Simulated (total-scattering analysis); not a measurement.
# Heating the rock-salt solid solution Na(I₀.₅₈,Cl₀.₄₂): energy and volume

512 atoms of the rock-salt solid solution Na(I₀.₅₈,Cl₀.₄₂) were heated step by step at zero pressure. The method: classical molecular dynamics, Lennard-Jones and Coulomb ion parameters for SPC/E (Joung and Cheatham, J. Phys. Chem. B 112, 9020 (2008)), full charges. Each point is an average over 5.2 ps; the energy holds the mean potential energy and 3/2 kT of motion. The run at 960 K is left out, neither a sound crystal nor a full liquid.

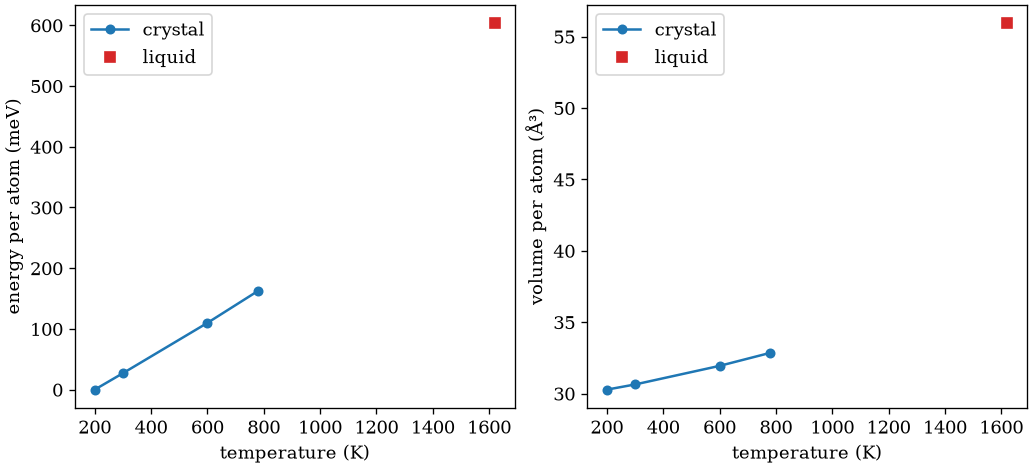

In the crystal the energy rises in a nearly straight line. Up to 600 K its slope is 3.19 k per atom (k is Boltzmann's constant). Classical mechanics gives 3 k for atoms on harmonic springs, half in motion and half in the springs: the rule of Dulong and Petit. The small difference comes from forces that aren't quite harmonic. Quantum effects, which this run leaves out, would lower it at low temperature. The volume per atom grows with it. A straight line up to 600 K means a linear expansion coefficient of 45 × 10⁻⁶ per K (a third of the relative slope of the volume). That is this potential's value, not a measured one. The crystal still holds at 780 K, and the run at 1620 K is liquid. A periodic crystal has no surface where melting could begin and overheats, so these runs only say that the potential's melting point lies below 1620 K.

Unless a measurement is named, the values are calculated.

Cost of the run (LAMMPS, dynamics of 58500 steps in all, Na256I149Cl107, 512 atoms): 79 s of wall time on 1 thread of Arm Neoverse V2, shared host.
